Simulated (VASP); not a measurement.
# Gap of Bi2Se3 (Paraguanajuatite), level by level, part 2 of 5

Wanted: bands and gap of Bi2Se3 (Paraguanajuatite) from one functional after another. LASPH is on for some levels and off for others; the table marks which. The start is a cell from a database of measured crystal structures.

VASP 6.6.1, plane waves and PAW; the level of theory is named at each step.

Still holding for the runs below: Spin-orbit coupling is off here; with elements this heavy it splits and shifts levels by tenths of an eV or more.

So far, least gap on mesh and path (eV): step 2 (bands, level LDA) 0.104.

### 3. Bands with PBEsol

This step: PBEsol; plane waves and PAW (Bi_d, Se) (VASP 6.6.1).

PBEsol restores the gradient expansion of exchange and is tuned for the cells of solids.

Contents of INCAR:

```
SYSTEM = Bi2Se3
PREC = Accurate
ENCUT = 400
EDIFF = 1E-06
NELM = 100
ISMEAR = 0
SIGMA = 0.02
LREAL = .FALSE.
ALGO = Normal
GGA = PS
NBANDS = 39
LORBIT = 11
LWAVE = .FALSE.
LCHARG = .FALSE.
KPAR = 8
```

Contents of POSCAR:

```
Bi2Se3
1.0
    2.0715000000      1.1959810826      9.5453333333
   -2.0715000000      1.1959810826      9.5453333333
    0.0000000000     -2.3919621653      9.5453333333
Bi Se
2 3
Direct
    0.4008000000      0.4008000000      0.4008000000
    0.5992000000      0.5992000000      0.5992000000
    0.0000000000      0.0000000000      0.0000000000
    0.2117000000      0.2117000000      0.2117000000
    0.7883000000      0.7883000000      0.7883000000
```

Contents of KPOINTS:

```
Automatic mesh
0
Gamma
4 4 4
0 0 0
```

Contents of KPOINTS_OPT:

```
Line mode
16
Line-mode
Reciprocal
  0.00000000   0.00000000   0.00000000 GAMMA
  0.50000000   0.00000000   0.00000000 L

  0.50000000   0.00000000   0.00000000 L
  0.50000000   0.17713253  -0.17713253 B1

  0.82286747   0.50000000   0.17713253 B
  0.50000000   0.50000000   0.50000000 Z

  0.50000000   0.50000000   0.50000000 Z
  0.00000000   0.00000000   0.00000000 GAMMA

  0.00000000   0.00000000   0.00000000 GAMMA
  0.33856627   0.00000000  -0.33856627 X

  0.66143373   0.33856627   0.00000000 Q
  0.50000000   0.50000000   0.00000000 F

  0.50000000   0.50000000   0.00000000 F
  0.66143373   0.66143373   0.17713253 P1

  0.66143373   0.66143373   0.17713253 P1
  0.50000000   0.50000000   0.50000000 Z

  0.50000000   0.00000000   0.00000000 L
  0.82286747   0.33856627   0.33856627 P
```

Potentials, in the order of the species: Bi_d and Se (PBE family, release 64).

Started as:

```sh
mpirun -np 8 vasp_std
```

The log of the run:

```text
[banner, memory and clock lines left out]
running    8 mpi-ranks, on    1 nodes
 distrk:  each k-point on    1 cores,    8 groups
 distr:  one band on    1 cores,    1 groups

 POSCAR found type information on POSCAR BiSe
 POSCAR found :  2 types and       5 ions
 [... a notice as in an earlier step ...]

 [... a notice as in an earlier step ...]

 LDA part: xc-table for (Slater+PW92), standard interpolation
 POSCAR, INCAR and KPOINTS ok, starting setup
 FFT: planning ... GRIDC
 FFT: planning ... GRID_SOFT
 FFT: planning ... GRID
 WAVECAR not read
 entering main loop
       N       E                     dE             d eps       ncg     rms          rms(c)
DAV:   1     0.425068890029E+03    0.42507E+03   -0.19107E+04  1014   0.106E+03
DAV:   2     0.270188639568E+02   -0.39805E+03   -0.37426E+03  1069   0.314E+02
DAV:   3    -0.207626670000E+02   -0.47782E+02   -0.46277E+02  1213   0.121E+02
DAV:   4    -0.227199078470E+02   -0.19572E+01   -0.19449E+01  1189   0.270E+01
DAV:   5    -0.227927169718E+02   -0.72809E-01   -0.72798E-01  1416   0.501E+00    0.507E+00
DAV:   6    -0.220684583122E+02    0.72426E+00   -0.70136E-01  1438   0.583E+00    0.313E+00
DAV:   7    -0.220611188393E+02    0.73395E-02   -0.26884E-01  1170   0.193E+00    0.162E+00
DAV:   8    -0.220614062015E+02   -0.28736E-03   -0.34735E-02  1293   0.812E-01    0.490E-01
DAV:   9    -0.220612176532E+02    0.18855E-03   -0.19890E-03  1298   0.291E-01    0.102E-01
DAV:  10    -0.220612729240E+02   -0.55271E-04   -0.47519E-04  1214   0.974E-02    0.458E-02
DAV:  11    -0.220612918794E+02   -0.18955E-04   -0.56087E-05  1256   0.413E-02    0.208E-02
DAV:  12    -0.220612993364E+02   -0.74569E-05   -0.20398E-05  1078   0.200E-02    0.552E-03
DAV:  13    -0.220612994080E+02   -0.71665E-07   -0.12796E-06   929   0.663E-03
   1 F= -.22061299E+02 E0= -.22061299E+02  d E =-.302506E-09
 Start KPOINTS_OPT (optional k-point list driver)
k-point batch [1-13\144]
       N       E                     dE             ncg
DAV:   1     0.858923068854E+03   -0.50546E+04     1014
DAV:   2    -0.434104271865E+04   -0.52000E+04     1036
DAV:   3    -0.498979999654E+04   -0.64876E+03     1247
DAV:   4    -0.501685569287E+04   -0.27056E+02     1204
DAV:   5    -0.501780349734E+04   -0.94780E+00     1376
DAV:   6    -0.501782007334E+04   -0.16576E-01     1364
DAV:   7    -0.501782039640E+04   -0.32306E-03     1407
DAV:   8    -0.501782040162E+04   -0.52155E-05     1308
DAV:   9    -0.501782040175E+04   -0.12834E-06      690
[...]
k-point batch [144-144\144]
       N       E                     dE             ncg
DAV:   1     0.151427672779E+05   -0.12525E+04       78
DAV:   2     0.147522389616E+05   -0.39053E+03       78
DAV:   3     0.147065654606E+05   -0.45674E+02      100
DAV:   4     0.147048060836E+05   -0.17594E+01       92
DAV:   5     0.147047330297E+05   -0.73054E-01      116
DAV:   6     0.147047316179E+05   -0.14118E-02      100
DAV:   7     0.147047315934E+05   -0.24538E-04      116
DAV:   8     0.147047315928E+05   -0.54700E-06      100
```

It took 2.1 min on 8 MPI ranks of Intel Xeon 6975P-C (Granite Rapids), shared host; peak memory 4.3 GiB.

Parts of OUTCAR (step 3):

```text
The static configuration has the point symmetry D_3d.

 Found     13 irreducible k-points:

   NELECT =      48.0000    total number of electrons

 E-fermi :   4.8912

 k-point     1 :       0.0000    0.0000    0.0000
  band No.  band energies     occupation
    ...
     20       2.9561      2.00000
     21       2.9561      2.00000
     22       3.6270      2.00000
     23       3.6270      2.00000
     24       4.8165      2.00000
     25       4.9660      0.00000
     26       6.1843      0.00000
     27       6.1843      0.00000
     28       6.8995      0.00000
     29       7.5158      0.00000
    ...

 k-point     2 :       0.2500    0.0000   -0.0000
  band No.  band energies     occupation
    ...
     20       2.4432      2.00000
     21       2.9512      2.00000
     22       3.5897      2.00000
     23       3.6711      2.00000
     24       4.2946      2.00000
     25       5.9683      0.00000
     26       6.7278      0.00000
     27       6.9825      0.00000
     28       7.5553      0.00000
     29       7.9704      0.00000
    ...

  Total       -0.3510642     -0.3510642     -0.4801606      0.0000000      0.0000000      0.0000000
  in kB       -3.9641080     -3.9641080     -5.4218248      0.0000000      0.0000000      0.0000000
  external PRESSURE =      -4.4500136 kB  Pullay stress =       0.0000000 kB

 POSITION                                       TOTAL-FORCE (eV/Angst)
 -----------------------------------------------------------------------------------
      0.00000     -0.00000     11.47731         0.000000      0.000000     -0.195538
      0.00000     -0.00000     17.15869         0.000000     -0.000000      0.195538
      0.00000      0.00000      0.00000         0.000000     -0.000000     -0.000000
      0.00000     -0.00000      6.06224         0.000000      0.000000     -0.067719
      0.00000     -0.00000     22.57376         0.000000     -0.000000      0.067719
 -----------------------------------------------------------------------------------
    total drift:                               -0.000000     -0.000000      0.000000

  FREE ENERGIE OF THE ION-ELECTRON SYSTEM (eV)
  ---------------------------------------------------
  free  energy   TOTEN  =       -22.0612994080 eV

  energy  without entropy=      -22.0612994077  energy(sigma->0) =      -22.06129941

 total charge
# of ion       s       p       d       tot
------------------------------------------
    1        1.608   1.072   9.963  12.642
    2        1.608   1.072   9.963  12.642
    3        1.474   2.304   0.021   3.799
    4        1.493   2.250   0.023   3.767
    5        1.493   2.250   0.023   3.767
--------------------------------------------------
tot          7.677   8.949  19.993  36.618

[... 8 parts as in an earlier step ...]

[... 5 further parts left out ...]
```

The PAW data sets were made with PBE, which is usual practice but a small mismatch for other functionals.

Numbers from this step:

* free energy (TOTEN): -22.06 eV
* Fermi energy: 4.891 eV
* pressure: -0.4450 GPa
* least gap on mesh and path: 0.1494 eV
* least direct gap on mesh and path: 0.1495 eV

Electronic bands along the path, in eV, zero at the valence-band top; v1 is the highest filled band, c1 the lowest empty one:

| point | v4 | v3 | v2 | v1 | c1 | c2 | c3 | c4 |
| --- | --- | --- | --- | --- | --- | --- | --- | --- |
| Γ | -1.86 | -1.19 | -1.19 | 0.00 | 0.15 | 1.37 | 1.37 | 2.08 |
| L | -3.02 | -2.16 | -1.22 | -0.56 | 0.78 | 1.90 | 2.91 | 3.13 |
| B1 | -2.66 | -1.89 | -1.06 | -0.69 | 1.61 | 2.20 | 2.84 | 3.77 |
| jump to B | -2.66 | -1.89 | -1.06 | -0.69 | 1.61 | 2.20 | 2.84 | 3.77 |
| Z | -1.58 | -1.36 | -1.36 | -0.46 | 0.58 | 1.68 | 1.68 | 2.02 |
| Γ | -1.86 | -1.19 | -1.19 | 0.00 | 0.15 | 1.37 | 1.37 | 2.08 |
| X | -3.01 | -1.74 | -1.23 | -0.68 | 1.62 | 2.48 | 2.58 | 4.02 |
| jump to Q | -3.01 | -1.74 | -1.23 | -0.68 | 1.62 | 2.48 | 2.58 | 4.02 |
| F | -1.91 | -1.90 | -1.62 | -1.00 | 1.29 | 1.91 | 2.58 | 2.96 |
| P1 | -2.42 | -1.50 | -1.40 | -1.15 | 1.26 | 2.00 | 2.34 | 2.93 |
| Z | -1.58 | -1.36 | -1.36 | -0.46 | 0.58 | 1.68 | 1.68 | 2.02 |
| jump to L | -3.02 | -2.16 | -1.22 | -0.56 | 0.78 | 1.90 | 2.91 | 3.13 |
| P | -2.42 | -1.50 | -1.40 | -1.15 | 1.26 | 2.00 | 2.34 | 2.93 |

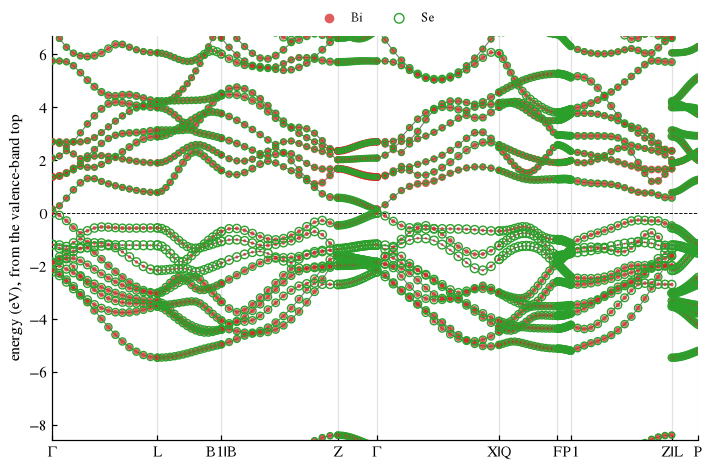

Electronic bands along the path; dots are coloured as in the legend, and their area grows with the weight.

Force by atom:

| atom | x (eV/Å) | y (eV/Å) | z (eV/Å) | size |
| --- | --- | --- | --- | --- |
| Bi1 | 0.000 | 0.000 | -0.196 | 0.196 |
| Bi2 | 0.000 | 0.000 | 0.196 | 0.196 |
| Se3 | 0.000 | 0.000 | 0.000 | 0.000 |
| Se4 | 0.000 | 0.000 | -0.068 | 0.068 |
| Se5 | 0.000 | 0.000 | 0.068 | 0.068 |

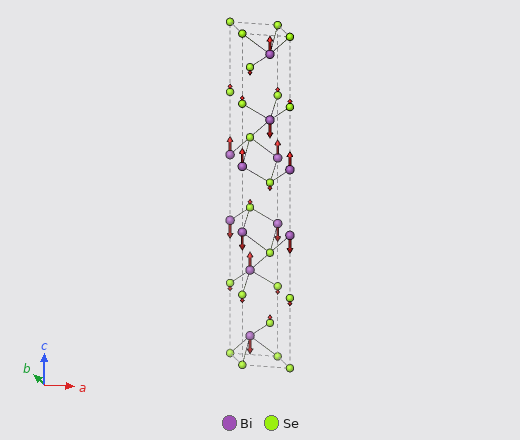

Force as arrows, the longest 0.196 eV/Å. Bonds to atoms that aren't drawn are left out. Some periodic images of atoms are drawn too.

The gap is 0.15 eV, direct at Γ. Against LDA that is +0.05 eV; the cost is about the same.

### 4. Bands with PBE

This step: PBE; plane waves and PAW (Bi_d, Se) (VASP 6.6.1).

PBE, the usual starting point, adds the gradient of the density.

Changes to INCAR since step 3:

```diff
@@ -9,3 +9,3 @@
 ALGO = Normal
-GGA = PS
+GGA = PE
 NBANDS = 39
```

POSCAR is that of step 3.

KPOINTS is that of step 3.

KPOINTS_OPT is that of step 3.

Started as:

```sh
mpirun -np 8 vasp_std
```

The log of the run:

```text
[banner, memory and clock lines left out]
running    8 mpi-ranks, on    1 nodes
[...]
[... a notice as in an earlier step ...]

 LDA part: xc-table for (Slater+PW92), standard interpolation
 POSCAR, INCAR and KPOINTS ok, starting setup
[...]
entering main loop
       N       E                     dE             d eps       ncg     rms          rms(c)
DAV:   1     0.427734058118E+03    0.42773E+03   -0.19138E+04  1014   0.106E+03
DAV:   2     0.290348103977E+02   -0.39870E+03   -0.37488E+03  1069   0.314E+02
DAV:   3    -0.189294757761E+02   -0.47964E+02   -0.46482E+02  1213   0.121E+02
DAV:   4    -0.208820060211E+02   -0.19525E+01   -0.19406E+01  1189   0.270E+01
[...]
DAV:  11    -0.201681047828E+02   -0.51343E-04   -0.87084E-05  1216   0.528E-02    0.258E-02
DAV:  12    -0.201681308575E+02   -0.26075E-04   -0.40137E-05  1183   0.271E-02    0.602E-03
DAV:  13    -0.201681317185E+02   -0.86098E-06   -0.24231E-06  1104   0.103E-02
   1 F= -.20168132E+02 E0= -.20168132E+02  d E =-.355529E-14
 Start KPOINTS_OPT (optional k-point list driver)
k-point batch [1-13\144]
       N       E                     dE             ncg
DAV:   1     0.937086770606E+03   -0.49764E+04     1014
DAV:   2    -0.427199609162E+04   -0.52091E+04     1036
DAV:   3    -0.492277081774E+04   -0.65077E+03     1232
DAV:   4    -0.494976847034E+04   -0.26998E+02     1204
DAV:   5    -0.495070637307E+04   -0.93790E+00     1399
DAV:   6    -0.495072139513E+04   -0.15022E-01     1380
DAV:   7    -0.495072171233E+04   -0.31720E-03     1399
DAV:   8    -0.495072171752E+04   -0.51882E-05     1308
DAV:   9    -0.495072171763E+04   -0.11442E-06      718
[...]
k-point batch [144-144\144]
       N       E                     dE             ncg
DAV:   1     0.151488970204E+05   -0.12463E+04       78
DAV:   2     0.147577028681E+05   -0.39119E+03       78
DAV:   3     0.147118567745E+05   -0.45846E+02      100
DAV:   4     0.147101064463E+05   -0.17503E+01       92
DAV:   5     0.147100345003E+05   -0.71946E-01      116
DAV:   6     0.147100330894E+05   -0.14109E-02      100
DAV:   7     0.147100330652E+05   -0.24207E-04      116
DAV:   8     0.147100330647E+05   -0.56158E-06      100
```

It took 2.1 min on 8 MPI ranks; peak memory 4.3 GiB; 17 min of CPU time.

Parts of OUTCAR (step 4):

```text
  Total        2.1665532      2.1665532      2.0490035      0.0000000     -0.0000000      0.0000000
  in kB       24.4640497     24.4640497     23.1367142      0.0000000     -0.0000000      0.0000000
  external PRESSURE =      24.0216046 kB  Pullay stress =       0.0000000 kB

 POSITION                                       TOTAL-FORCE (eV/Angst)
 -----------------------------------------------------------------------------------
      0.00000     -0.00000     11.47731         0.000000      0.000000     -0.195798
      0.00000     -0.00000     17.15869         0.000000     -0.000000      0.195798
      0.00000      0.00000      0.00000         0.000000      0.000000      0.000000
      0.00000     -0.00000      6.06224         0.000000      0.000000     -0.159873
      0.00000     -0.00000     22.57376         0.000000     -0.000000      0.159873
 -----------------------------------------------------------------------------------
    total drift:                               -0.000000     -0.000000      0.000000

  FREE ENERGIE OF THE ION-ELECTRON SYSTEM (eV)
  ---------------------------------------------------
  free  energy   TOTEN  =       -20.1681317185 eV

  energy  without entropy=      -20.1681317185  energy(sigma->0) =      -20.16813172

[... 2 parts as in an earlier step ...]

[... 1 further part left out ...]
[key lines of the parts left out:]
E-fermi :   5.0606
```

At this level the cell is under a pressure of 2.4 GPa, so at these settings it is away from equilibrium.

The electronic bands at the labelled points (eV, zero at the valence-band top; v1 is the highest filled band, c1 the lowest empty one):

| point | v4 | v3 | v2 | v1 | c1 | c2 | c3 | c4 |
| --- | --- | --- | --- | --- | --- | --- | --- | --- |
| Γ | -1.87 | -1.20 | -1.20 | 0.00 | 0.23 | 1.40 | 1.40 | 2.13 |
| L | -2.99 | -2.15 | -1.23 | -0.56 | 0.84 | 1.93 | 2.96 | 3.15 |
| B1 | -2.65 | -1.88 | -1.07 | -0.70 | 1.66 | 2.24 | 2.86 | 3.79 |
| jump to B | -2.65 | -1.88 | -1.07 | -0.70 | 1.66 | 2.24 | 2.86 | 3.79 |
| Z | -1.55 | -1.37 | -1.37 | -0.44 | 0.63 | 1.71 | 1.71 | 2.07 |
| Γ | -1.87 | -1.20 | -1.20 | 0.00 | 0.23 | 1.40 | 1.40 | 2.13 |
| X | -3.00 | -1.74 | -1.22 | -0.68 | 1.67 | 2.52 | 2.60 | 4.04 |
| jump to Q | -3.00 | -1.74 | -1.22 | -0.68 | 1.67 | 2.52 | 2.60 | 4.04 |
| F | -1.89 | -1.88 | -1.63 | -1.00 | 1.34 | 1.96 | 2.60 | 3.00 |
| P1 | -2.40 | -1.51 | -1.40 | -1.13 | 1.31 | 2.04 | 2.36 | 2.98 |
| Z | -1.55 | -1.37 | -1.37 | -0.44 | 0.63 | 1.71 | 1.71 | 2.07 |
| jump to L | -2.99 | -2.15 | -1.23 | -0.56 | 0.84 | 1.93 | 2.96 | 3.15 |
| P | -2.40 | -1.51 | -1.40 | -1.13 | 1.31 | 2.04 | 2.36 | 2.98 |

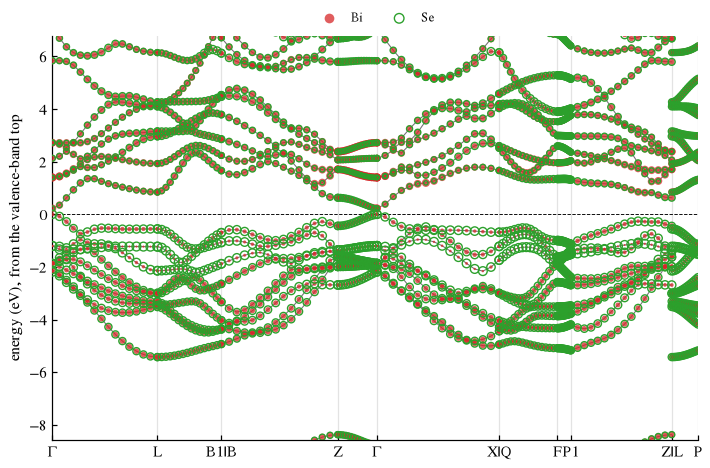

Electronic bands along the path; dots are coloured as in the legend, and their area grows with the weight.

The gap is 0.23 eV, direct at Γ. Against LDA that is +0.12 eV; the cost is about the same.

(Part 2 of 5 ends here.)

[Lines on the potential files, build, host, timing and source positions are cut from VASP's logs without a mark.]

[Logs are printed without paths, hosts, clocks, repeated set-up lines and the standing remarks that a program may print on its own settings, such as how far it seeks lower states.]

[Hosts, paths, dates, database ids (printed as entryN), source tags and the programs' standing remarks are cut or masked in the printed files.]

[A measured line is paired with the nearest computed mode of its activity, which favours agreement.]

[In band tables of VASP the shares of atoms and orbitals are scaled to a sum of 1 inside the atoms' spheres.]
